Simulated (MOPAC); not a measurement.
# C3H6S2 (SMILES C1CSCS1) at MNDOD

Aim: the adiabatic ionisation energy of C3H6S2 at MNDOD, from 2 runs. 

The results are computed with MOPAC 23.2.5.

5 further runs of the same task are left out: 5 set aside as unsound or not needed.

**Experimental background.**

CRC Handbook of Chemistry and Physics quotes, for the gas at 298.15 K: heat of formation 2.4 kcal/mol.

The runs below are set against these values where they give the same quantity.

## (1) The structure to begin with

C3H6S2: 11 atoms, total charge 0, spin state singlet. SMILES: `C1CSCS1`. All atoms were displaced at random from a relaxed shape. The run starts from this shape.

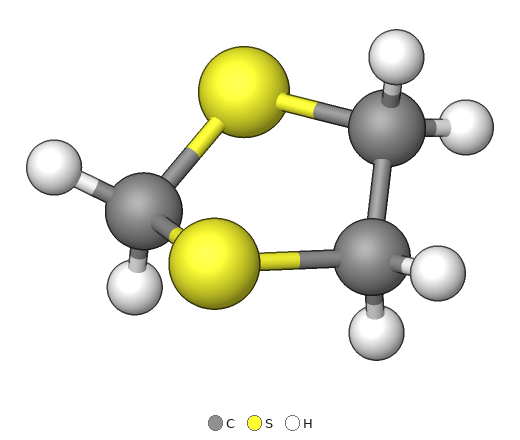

The structure, seen from a chosen angle (carbon grey, sulfur yellow, hydrogen white).

## (2) A structure relaxation at MNDOD

calc.mop

```
MNDOD PRECISE GRADIENTS CYCLES=300 GNORM=0.02 DISP THREADS=1 AUX(PRECISION=6)
1,3-dithiolane, MNDOD

C     -0.876593     0.669468     0.338242
C     -0.056913    -0.229443     1.243482
S      0.970956    -1.334812     0.180955
C      0.818512    -0.357750    -1.363387
S      0.261631     1.344463    -0.957604
H     -1.275958     1.517594     0.864720
H     -1.680613     0.130384    -0.184741
H     -0.712247    -0.858908     1.846858
H      0.619343     0.341767     1.856515
H      1.806644    -0.310153    -1.814905
H      0.116445    -0.838596    -1.998449
```

Launch:

```sh
$ mopac calc.mop
```

calc.out:

```text
MOPAC v23.2.5
MNDOD CALCULATION RESULTS
[...]
 *  GNORM      - EXIT WHEN GRADIENT NORM DROPS BELOW 0.020
[...]
           Empirical Formula: C3 H6 S2  =    11 atoms
      MOLECULAR POINT GROUP   :   C1
[...]
 CYCLE:     1 TIME:   0.016 TIME LEFT:  2.00D  GRAD.:   127.161 HEAT:  14.09882
[...]
 CYCLE:    60 TIME:   0.008 TIME LEFT:  2.00D  GRAD.:     0.018 HEAT:  1.620281
[...]
     SCF FIELD WAS ACHIEVED
[...]
                              SUM =          1.62028 KCAL/MOL = FINAL HEAT OF FORMATION
          TOTAL ENERGY            =       -845.77217 EV
          ELECTRONIC ENERGY       =      -3054.31574 EV
          CORE-CORE REPULSION     =       2208.54358 EV
          COSMO AREA              =        128.30 SQUARE ANGSTROMS
          COSMO VOLUME            =        121.27 CUBIC ANGSTROMS
          GRADIENT NORM           =          0.01822          =       0.00549 PER ATOM
          IONIZATION POTENTIAL    =          9.007070 EV
          HOMO LUMO ENERGIES (EV) =         -9.007  1.344
          NO. OF FILLED LEVELS    =         15
          MOLECULAR WEIGHT        =        106.2004         POINT GROUP:  C2
[...]
                             CARTESIAN COORDINATES
   1    C       -0.760108315     0.870512114     0.478692379
   2    C       -0.131488383    -0.333700012     1.221007040
   3    S        0.966240603    -1.304994965     0.162930309
   4    C        1.024746061    -0.319619111    -1.349346775
   5    S       -0.050969622     1.119270755    -1.165453267
   6    H       -0.617301196     1.806571046     1.069191377
   7    H       -1.862699517     0.728988390     0.375424573
   8    H       -0.930629384    -1.007284376     1.612071465
   9    H        0.446131842     0.017741684     2.109393921
  10    H        2.073190925     0.010664356    -1.556025843
  11    H        0.697947913    -0.938440014    -2.221874745
           Empirical Formula: C3 H6 S2  =    11 atoms
[...]
              NET ATOMIC CHARGES AND DIPOLE CONTRIBUTIONS
  ATOM NO.   TYPE          CHARGE      No. of ELECS.   s-Pop       p-Pop       d-Pop
    1          C          -0.077312        4.0773     1.24761     2.82970
    2          C          -0.077314        4.0773     1.24761     2.82970
    3          S           0.013228        5.9868     1.75127     4.14101     0.09450
    4          C          -0.146433        4.1464     1.27504     2.87139
    5          S           0.013222        5.9868     1.75127     4.14101     0.09450
    6          H           0.042202        0.9578     0.95780
    7          H           0.038844        0.9612     0.96116
    8          H           0.042202        0.9578     0.95780
    9          H           0.038843        0.9612     0.96116
   10          H           0.056258        0.9437     0.94374
   11          H           0.056259        0.9437     0.94374
 DIPOLE           X         Y         Z       TOTAL
 POINT-CHG.    -0.161     0.064     0.240     0.296
 HYBRID        -0.400     0.160     0.598     0.737
 SUM           -0.561     0.224     0.839     1.034
[...]
 * JOB ENDED NORMALLY *
[...]
```

Run time: 0.53 s. Hardware: 1 thread of AMD EPYC 7R43 (Zen 3), shared host.

Steps, from the record of the run:

| step | energy from the first frame kept (eV) | largest force (eV/Å) |
| --- | --- | --- |
| 0 | 0.0000 | 2.4498 |
| 3 | -0.2882 | 0.9198 |
| 6 | -0.3200 | 1.2412 |
| 9 | -0.3694 | 0.6015 |
| 12 | -0.4359 | 0.5134 |
| 15 | -0.5117 | 0.3809 |
| 18 | -0.5322 | 0.1524 |
| 21 | -0.5388 | 0.1047 |
| 24 | -0.5406 | 0.0701 |
| 27 | -0.5410 | 0.0116 |
| 30 | -0.5411 | 0.0051 |
| 33 | -0.5411 | 0.0067 |
| 36 | -0.5411 | 0.0012 |
| 39 | -0.5411 | 0.0021 |
| 42 | -0.5411 | 0.0103 |
| 45 | -0.5411 | 0.0020 |
| 48 | -0.5411 | 0.0279 |
| 51 | -0.5411 | 0.0033 |
| 54 | -0.5411 | 0.0009 |
| 57 | -0.5411 | 0.0106 |
| 59 | -0.5411 | 0.0004 |

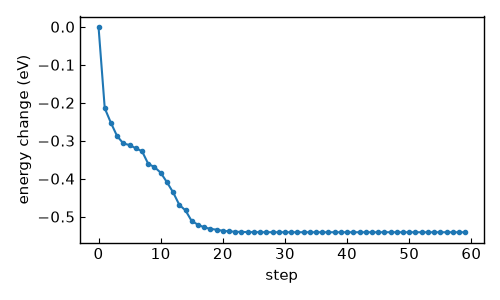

Energy along the run.

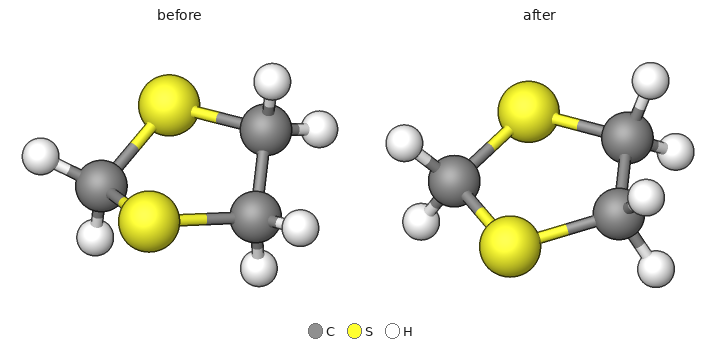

Before and after, at one scale.

After the run. Bond lengths: C1–C2 1.548 Å, C2–S3 1.808 Å, S3–C4 1.806 Å, C1–S5 1.808 Å, C4–S5 1.806 Å, C1–H6 1.116 Å, C1–H7 1.116 Å, C2–H8 1.116 Å, C2–H9 1.116 Å, C4–H10 1.118 Å, C4–H11 1.118 Å. Some angles: C1–C2–S3 112.6°, C2–C1–S5 112.6°, C2–S3–C4 102.5°, S3–C4–S5 109.3°, C1–S5–C4 102.5°, C1–C2–H8 110.3°, C1–C2–H9 110.3°, S3–C2–H8 108.4°, S3–C2–H9 108.7°, C2–C1–H6 110.3°.

## (3) The doublet cation: a structure relaxation at MNDOD

c3h6s2.mop

```
MNDOD GNORM=0.05 CYCLES=300 CHARGE=1 DISP UHF AUX(PRECISION=9) THREADS=1
job C3H6S2

C -0.760108 1 0.870512 1 0.478692 1
C -0.131488 1 -0.333700 1 1.221007 1
S 0.966241 1 -1.304995 1 0.162930 1
C 1.024746 1 -0.319619 1 -1.349347 1
S -0.050970 1 1.119271 1 -1.165453 1
H -0.617301 1 1.806571 1 1.069191 1
H -1.862700 1 0.728988 1 0.375425 1
H -0.930629 1 -1.007284 1 1.612071 1
H 0.446132 1 0.017742 1 2.109394 1
H 2.073191 1 0.010664 1 -1.556026 1
H 0.697948 1 -0.938440 1 -2.221875 1
```

Launch:

```sh
$ mopac c3h6s2.mop
```

c3h6s2.out:

```text
MOPAC v23.2.5
MNDOD CALCULATION RESULTS
[...]
 *  GNORM      - EXIT WHEN GRADIENT NORM DROPS BELOW 0.050
[...]
           Empirical Formula: C3 H6 S2  =    11 atoms
      MOLECULAR POINT GROUP   :   C2
[...]
 CYCLE:     1 TIME:   0.016 TIME LEFT:  2.00D  GRAD.:    36.671 HEAT:  203.3499
[...]
 CYCLE:    68 TIME:   0.008 TIME LEFT:  2.00D  GRAD.:     0.057 HEAT:  199.7042
[...]
     SCF FIELD WAS ACHIEVED
[...]
                              SUM =        199.70415 KCAL/MOL = FINAL HEAT OF FORMATION
          TOTAL ENERGY            =       -837.18261 EV
          ELECTRONIC ENERGY       =      -3049.70549 EV
          CORE-CORE REPULSION     =       2212.52289 EV
          COSMO AREA              =        128.51 SQUARE ANGSTROMS
          COSMO VOLUME            =        121.42 CUBIC ANGSTROMS
          GRADIENT NORM           =          0.05703          =       0.01719 PER ATOM
          IONIZATION POTENTIAL    =         13.354278 EV
          ALPHA SOMO LUMO (EV)    =        -13.374 -4.698
          BETA  SOMO LUMO (EV)    =        -13.354 -8.115
          NO. OF ALPHA ELECTRONS  =         15
          NO. OF BETA  ELECTRONS  =         14
          MOLECULAR WEIGHT        =        106.2004         POINT GROUP:  C1
[...]
                             CARTESIAN COORDINATES
   1    C       -0.791818319     0.837524817     0.445610951
   2    C       -0.114065017    -0.332559051     1.209712102
   3    S        0.991284893    -1.290951611     0.177181413
   4    C        0.968246101    -0.344535657    -1.337005981
   5    S        0.024526043     1.189080002    -1.133064462
   6    H       -0.770114915     1.764947208     1.066912911
   7    H       -1.869351381     0.602794458     0.268390273
   8    H       -0.891397300    -1.012727830     1.645197631
   9    H        0.463111371     0.056164883     2.090150758
  10    H        2.015951306    -0.101134005    -1.666471976
  11    H        0.535767810    -0.968774550    -2.168458112
           Empirical Formula: C3 H6 S2  =    11 atoms
[...]
              NET ATOMIC CHARGES AND DIPOLE CONTRIBUTIONS
  ATOM NO.   TYPE          CHARGE      No. of ELECS.   s-Pop       p-Pop       d-Pop
    1          C          -0.118878        4.1189     1.25385     2.86503
    2          C          -0.291036        4.2910     1.27327     3.01776
    3          S           0.929641        5.0704     1.74426     3.22317     0.10294
    4          C          -0.403609        4.4036     1.30211     3.10150
    5          S           0.189664        5.8103     1.77448     3.94274     0.09311
    6          H           0.095308        0.9047     0.90469
    7          H           0.077615        0.9224     0.92238
    8          H           0.121774        0.8782     0.87823
    9          H           0.121643        0.8784     0.87836
   10          H           0.142215        0.8578     0.85779
   11          H           0.135664        0.8643     0.86434
 DIPOLE           X         Y         Z       TOTAL
 POINT-CHG.     2.126    -4.209     1.783     5.041
 HYBRID        -0.630     0.077     0.446     0.776
 SUM            1.496    -4.132     2.229     4.927
[...]
                    (S**2)  =    0.765085
[...]
 * JOB ENDED NORMALLY *
[...]
```

Wall time 0.81 s (1 thread of AMD EPYC 7R43 (Zen 3), shared host).

The path in brief:

| step | energy from the first frame kept (eV) | largest force (eV/Å) |
| --- | --- | --- |
| 0 | 0.0000 | 1.4065 |
| 3 | -0.1134 | 1.2314 |
| 6 | -0.1526 | 0.2452 |
| 9 | -0.1548 | 0.0792 |
| 12 | -0.1552 | 0.0171 |
| 15 | -0.1553 | 0.0369 |
| 18 | -0.1557 | 0.0175 |
| 21 | -0.1562 | 0.0453 |
| 24 | -0.1563 | 0.0060 |
| 27 | -0.1564 | 0.0213 |
| 30 | -0.1564 | 0.0489 |
| 33 | -0.1565 | 0.0058 |
| 36 | -0.1565 | 0.0078 |
| 39 | -0.1568 | 0.0245 |
| 42 | -0.1571 | 0.0227 |
| 45 | -0.1579 | 0.0294 |
| 48 | -0.1580 | 0.0054 |
| 51 | -0.1581 | 0.0048 |
| 54 | -0.1577 | 0.1131 |
| 57 | -0.1579 | 0.0669 |
| 60 | -0.1581 | 0.0152 |
| 63 | -0.1581 | 0.0038 |
| 66 | -0.1581 | 0.0043 |
| 67 | -0.1581 | 0.0018 |

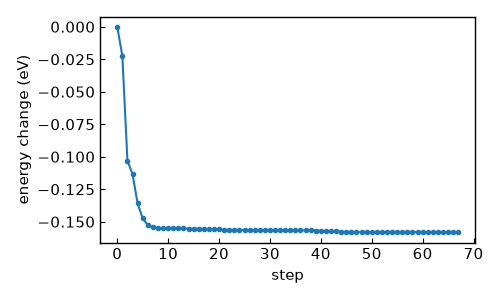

Energy along the run.

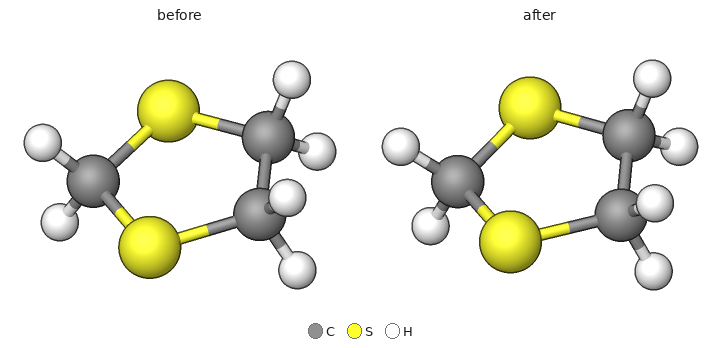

Before and after, at one scale.

After the run. Bond lengths: C1–C2 1.553 Å, C2–S3 1.791 Å, S3–C4 1.786 Å, C1–S5 1.812 Å, C4–S5 1.812 Å, C1–H6 1.117 Å, C1–H7 1.117 Å, C2–H8 1.121 Å, C2–H9 1.122 Å, C4–H10 1.125 Å, C4–H11 1.126 Å. Some angles: C1–C2–S3 112.9°, C2–C1–S5 112.2°, C2–S3–C4 101.4°, S3–C4–S5 111.1°, C1–S5–C4 99.7°, C1–C2–H8 110.2°, C1–C2–H9 110.5°, S3–C2–H8 109.1°, S3–C2–H9 108.7°, C2–C1–H6 110.1°.

## (4) What came out

At MNDOD:

| quantity | value |
| --- | --- |
| run 1, MNDOD: total energy at the end | -31.08155 Eh |
| run 1, MNDOD: dipole moment | 1.03 D |
| run 1, MNDOD: HOMO energy | -9.01 eV |
| run 1, MNDOD: LUMO energy | 1.34 eV |
| run 1, MNDOD: HOMO–LUMO gap | 10.35 eV |
| run 1, MNDOD: heat of formation | 1.6 kcal/mol |
| doublet cation: total energy at the end | -30.76589 Eh |
| doublet cation: HOMO energy (over α and β) | -13.35 eV |
| doublet cation: LUMO energy (over α and β) | -8.12 eV |
| doublet cation: heat of formation | 199.7 kcal/mol |
| doublet cation: ⟨S²⟩ | 0.765 |
| adiabatic ionisation energy (to the doublet cation, no zero-point term) | 8.590 eV |

In words: The adiabatic ionisation energy (to the doublet cation, no zero-point term) is 8.59 eV (198 kcal/mol). The optimisation (run 1, MNDOD) took 59 steps and changed the energy by -0.541 eV. The measured heat of formation at 298 K is 2.4 kcal/mol (CRC Handbook of Chemistry and Physics); the method is off by -0.8 kcal/mol. The optimisation (doublet cation) took 67 steps and changed the energy by -0.158 eV.
